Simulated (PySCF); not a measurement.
# SiNH2F2 (SMILES [NH][SiH](F)F): UB2PLYP/cc-pVDZ

What is the vertical ionisation energy of SiNH2F2 at UB2PLYP/cc-pVDZ? The job is set up through a Python script.

Program for the calculation: PySCF 2.14.0.

## Step 1: Starting point

SiNH2F2 has 6 atoms, charge 0, and is taken as a doublet. SMILES: `[NH][SiH](F)F`. Geometry: relaxed at PBE0-D4/def2-TZVP. This is one conformer, not always the lowest.

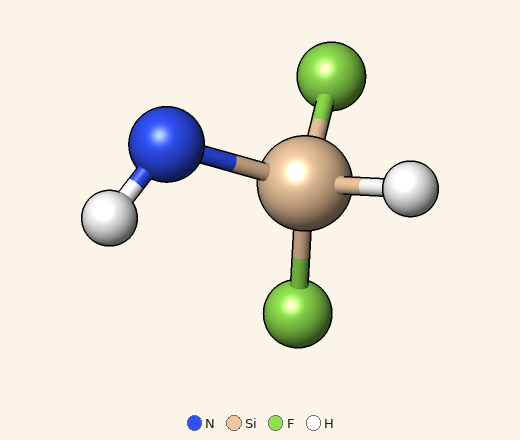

The structure, seen from a chosen angle (nitrogen blue, silicon light orange, fluorine green, hydrogen white).

## Step 2: The energy at UB2PLYP/cc-pVDZ

File job.py:

```python
# [NH][SiH](F)F
from pyscf import gto, dft, mp

system = gto.M(
    atom='''
N     -0.025400     1.001700    -0.903700
Si     0.188000    -0.244900     0.273000
F      1.578700    -0.941400    -0.004700
F     -0.908600    -1.390200     0.207400
H     -0.977800     1.156700    -1.236500
H      0.187200     0.354100     1.618300
''',
    verbose=4,
    spin=1,
    basis='cc-pvdz',
    max_memory=1860,
)

myscf = dft.UKS(system)
myscf.xc = '0.53*HF + 0.47*B88, 0.73*LYP'
myscf.conv_tol = 1e-10
myscf.grids.level = 1
myscf.kernel()
if not myscf.converged:
    myscf = myscf.newton().run(myscf.mo_coeff, myscf.mo_occ)

pt = mp.MP2(myscf, frozen=8).run()
etot = myscf.e_tot + 0.27 * pt.e_corr
print('PT2 part  %.8f' % (0.27 * pt.e_corr))
print('E(%s) = %.9f' % ('B2PLYP', etot))
```

Started as:

```console
$ OMP_NUM_THREADS=1 python job.py
```

The program printed:

```text
PySCF version 2.14.0

[INPUT] num. atoms = 6
[INPUT] num. electrons = 41
[INPUT] charge = 0
[INPUT] spin (= nelec alpha-beta = 2S) = 1
[INPUT] symmetry False subgroup None
[INPUT] Mole.unit = angstrom
[INPUT] Symbol           X                Y                Z      unit          X                Y                Z       unit  Magmom
[INPUT]  1 N     -0.025400000000   1.001700000000  -0.903700000000 AA   -0.047999043564   1.892938658977  -1.707745498769 Bohr   0.0
[INPUT]  2 Si     0.188000000000  -0.244900000000   0.273000000000 AA    0.355268511418  -0.462793927906   0.515895232006 Bohr   0.0
[INPUT]  3 F      1.578700000000  -0.941400000000  -0.004700000000 AA    2.983310632851  -1.778988173666  -0.008881712785 Bohr   0.0
[INPUT]  4 F     -0.908600000000  -1.390200000000   0.207400000000 AA   -1.717005156780  -2.627097258370   0.391929198235 Bohr   0.0
[INPUT]  5 H     -0.977800000000   1.156700000000  -1.236500000000 AA   -1.847774204600   2.185846208284  -2.336646353025 Bohr   0.0
[INPUT]  6 H      0.187200000000   0.354100000000   1.618300000000 AA    0.353756730519   0.669152020708   3.058143787384 Bohr   0.0

nuclear repulsion = 175.745953226296
number of shells = 26
number of NR pGTOs = 133
number of NR cGTOs = 70
basis = cc-pvdz
ecp = {}

[... 97 lines left out ...]
converged SCF energy = -544.680819823954  <S^2> = 0.7541123  2S+1 = 2.0041081
[... 1 line left out ...]
******** <class 'pyscf.mp.ump2.UMP2'> ********
nocc = (np.int64(13), np.int64(12)), nmo = (62, 62)
frozen orbitals 8
E(UMP2) = -545.396487238505  E_corr = -0.715667414551175
E(SCS-UMP2) = -545.376996876296  E_corr = -0.696177052342537
E_corr(same-spin) = -0.187642898214084
E_corr(oppo-spin) = -0.528024516337091
PT2 part  -0.19323020
E(B2PLYP) = -544.874050026
```

It took 5.1 s on 1 thread of Arm Neoverse V2, shared host; peak memory 0.21 GiB.

## Step 3: The singlet cation

File input.py:

```python
from pyscf import gto, dft, mp

mol = gto.M(
    atom='''
N       -0.025400       1.001700      -0.903700
Si       0.188000      -0.244900       0.273000
F        1.578700      -0.941400      -0.004700
F       -0.908600      -1.390200       0.207400
H       -0.977800       1.156700      -1.236500
H        0.187200       0.354100       1.618300
''',
    spin=0,
    max_memory=1860,
    basis='cc-pvdz',
    charge=1,
    verbose=4,
)

mf = dft.RKS(mol, xc='0.53*HF + 0.47*B88, 0.73*LYP')
mf.grids.level = 1
mf.conv_tol = 1e-10
mf.kernel()
if not mf.converged:
    mf = mf.newton().run(mf.mo_coeff, mf.mo_occ)

pt = mp.MP2(mf, frozen=8).run()
energy = mf.e_tot + 0.27 * pt.e_corr
print('PT2 part  %.8f' % (0.27 * pt.e_corr))
print('E = %.10f Eh' % energy)
```

Started as:

```console
$ OMP_NUM_THREADS=1 python input.py
```

The program printed:

```text
PySCF version 2.14.0

[INPUT] num. atoms = 6
[INPUT] num. electrons = 40
[INPUT] charge = 1
[INPUT] spin (= nelec alpha-beta = 2S) = 0
[INPUT] symmetry False subgroup None
[INPUT] Mole.unit = angstrom
[INPUT] Symbol           X                Y                Z      unit          X                Y                Z       unit  Magmom
[INPUT]  1 N     -0.025400000000   1.001700000000  -0.903700000000 AA   -0.047999043564   1.892938658977  -1.707745498769 Bohr   0.0
[INPUT]  2 Si     0.188000000000  -0.244900000000   0.273000000000 AA    0.355268511418  -0.462793927906   0.515895232006 Bohr   0.0
[INPUT]  3 F      1.578700000000  -0.941400000000  -0.004700000000 AA    2.983310632851  -1.778988173666  -0.008881712785 Bohr   0.0
[INPUT]  4 F     -0.908600000000  -1.390200000000   0.207400000000 AA   -1.717005156780  -2.627097258370   0.391929198235 Bohr   0.0
[INPUT]  5 H     -0.977800000000   1.156700000000  -1.236500000000 AA   -1.847774204600   2.185846208284  -2.336646353025 Bohr   0.0
[INPUT]  6 H      0.187200000000   0.354100000000   1.618300000000 AA    0.353756730519   0.669152020708   3.058143787384 Bohr   0.0

nuclear repulsion = 175.745953226296
number of shells = 26
number of NR pGTOs = 133
number of NR cGTOs = 70
basis = cc-pvdz
ecp = {}

******** <class 'pyscf.dft.rks.RKS'> ********
method = RKS
initial guess = minao
damping factor = 0
level_shift factor = 0
DIIS = <class 'pyscf.scf.diis.CDIIS'>
diis_start_cycle = 1
diis_space = 8
diis_damp = 0
SCF conv_tol = 1e-10
SCF conv_tol_grad = None
SCF max_cycles = 50
direct_scf = True
direct_scf_tol = 1e-13
XC library pyscf.dft.libxc version 7.0.0
    S. Lehtola, C. Steigemann, M. J.T. Oliveira, and M. A.L. Marques.,  SoftwareX 7, 1–5 (2018)
XC functionals = 0.53*HF + 0.47*B88, 0.73*LYP
    A. D. Becke.,  Phys. Rev. A 38, 3098 (1988)
    C. Lee, W. Yang, and R. G. Parr.,  Phys. Rev. B 37, 785 (1988)
    B. Miehlich, A. Savin, H. Stoll, and H. Preuss.,  Chem. Phys. Lett. 157, 200 (1989)
radial grids:
    Treutler-Ahlrichs [JCP 102, 346 (1995); DOI:10.1063/1.469408] (M4) radial grids

becke partition: Becke, JCP 88, 2547 (1988); DOI:10.1063/1.454033
pruning grids: <function nwchem_prune>
grids dens level: 1
symmetrized grids: False
atomic radii adjust function: <function treutler_atomic_radii_adjust>
small_rho_cutoff = 0
Set gradient conv threshold to 1e-05
Initial guess from minao.
tot grids = 27080
init E= -544.828286220839
  HOMO = -0.329346719165401  LUMO = -0.279711218078678  gap/eV = 1.35065
cycle= 1 E= -544.049524792356  delta_E= 0.779  |g|= 0.871  |ddm|=  2.1
  HOMO = -0.620932051736209  LUMO = -0.608945063146458  gap/eV = 0.32618
cycle= 2 E= -542.276566528731  delta_E= 1.77  |g|= 2.51  |ddm|= 2.22
  HOMO = -0.683226444126592  LUMO = -0.485291429807377  gap/eV = 5.38609
cycle= 3 E= -544.185129173144  delta_E= -1.91  |g|= 0.381  |ddm|= 2.02
  HOMO = -0.694426774738825  LUMO = -0.502833008848744  gap/eV = 5.21353
cycle= 4 E= -544.217229594943  delta_E= -0.0321  |g|= 0.18  |ddm|= 0.232
  HOMO = -0.694030858672896  LUMO = -0.481619394781502  gap/eV = 5.78001
cycle= 5 E= -544.223747488654  delta_E= -0.00652  |g|= 0.0583  |ddm|= 0.119
  HOMO = -0.69722544985634  LUMO = -0.49015100339733  gap/eV = 5.63478
cycle= 6 E= -544.22487131139  delta_E= -0.00112  |g|= 0.009  |ddm|= 0.0518
  HOMO = -0.697338330788162  LUMO = -0.488434726993602  gap/eV = 5.68456
cycle= 7 E= -544.224919619492  delta_E= -4.83e-05  |g|= 0.00185  |ddm|= 0.015
  HOMO = -0.697126140766167  LUMO = -0.488237601671416  gap/eV = 5.68415
cycle= 8 E= -544.224925824391  delta_E= -6.2e-06  |g|= 0.00114  |ddm|= 0.00522
  HOMO = -0.697112420679133  LUMO = -0.48815041938496  gap/eV = 5.68615
cycle= 9 E= -544.224929004972  delta_E= -3.18e-06  |g|= 0.000824  |ddm|= 0.00374
  HOMO = -0.697083078267157  LUMO = -0.488143977960136  gap/eV = 5.68552
cycle= 10 E= -544.224931037612  delta_E= -2.03e-06  |g|= 0.000653  |ddm|= 0.00309
  HOMO = -0.696977257631974  LUMO = -0.48815900375043  gap/eV = 5.68223
cycle= 11 E= -544.224933493894  delta_E= -2.46e-06  |g|= 0.000316  |ddm|= 0.00573
  HOMO = -0.696911786618073  LUMO = -0.488198068420485  gap/eV = 5.67939
cycle= 12 E= -544.224934225231  delta_E= -7.31e-07  |g|= 6.65e-05  |ddm|= 0.00472
  HOMO = -0.696900853605643  LUMO = -0.488208762401305  gap/eV = 5.67880
cycle= 13 E= -544.224934235346  delta_E= -1.01e-08  |g|= 1.33e-05  |ddm|= 0.000441
  HOMO = -0.696900786174837  LUMO = -0.488208111281807  gap/eV = 5.67882
cycle= 14 E= -544.224934235635  delta_E= -2.9e-10  |g|= 6.22e-06  |ddm|= 8.53e-05
  HOMO = -0.696900462497723  LUMO = -0.488209121812915  gap/eV = 5.67878
cycle= 15 E= -544.224934235661  delta_E= -2.55e-11  |g|= 1.63e-06  |ddm|= 1.36e-05
  HOMO = -0.696900395577791  LUMO = -0.488208774301148  gap/eV = 5.67879
Extra cycle  E= -544.224934235661  delta_E= -4.55e-13  |g|= 1.3e-06  |ddm|= 2.4e-06
converged SCF energy = -544.224934235661

******** <class 'pyscf.mp.mp2.RMP2'> ********
nocc = 12, nmo = 62
frozen orbitals 8
E(RMP2) = -544.945172190183  E_corr = -0.720237954522371
E(SCS-RMP2) = -544.931138013428  E_corr = -0.706203777767124
E_corr(same-spin) = -0.18240203960737
E_corr(oppo-spin) = -0.537835914915001
PT2 part  -0.19446425
E = -544.4193984834 Eh
```

It took 3.3 s on 1 thread of Arm Neoverse V2, shared host; peak memory 0.2 GiB.

## Step 4: Results

At UB2PLYP/cc-pVDZ, 8 core orbitals frozen:

| quantity | value |
| --- | --- |
| doublet SiNH2F2: total energy | -544.87405 Eh |
| doublet SiNH2F2: dipole moment (SCF part) | 2.05 D |
| doublet SiNH2F2: HOMO energy (SCF part's orbitals) (highest over α and β) | -10.02 eV |
| doublet SiNH2F2: LUMO energy (SCF part's orbitals) (lowest over α and β) | -1.87 eV |
| doublet SiNH2F2: ⟨S²⟩ | 0.754 |
| singlet cation: total energy | -544.41940 Eh |
| singlet cation: HOMO energy (SCF part's orbitals) | -18.96 eV |
| singlet cation: LUMO energy (SCF part's orbitals) | -13.28 eV |
| singlet cation: HOMO–LUMO gap (SCF part's orbitals) | 5.68 eV |
| vertical ionisation energy (to the singlet cation) | 12.372 eV |

The vertical ionisation energy comes to 12.37 eV (1194 kJ/mol). Only the singlet of the ionised species was computed; a triplet could lie lower. Mulliken charges (singlet cation) run from -0.27 on F4 to +0.98 on Si2.
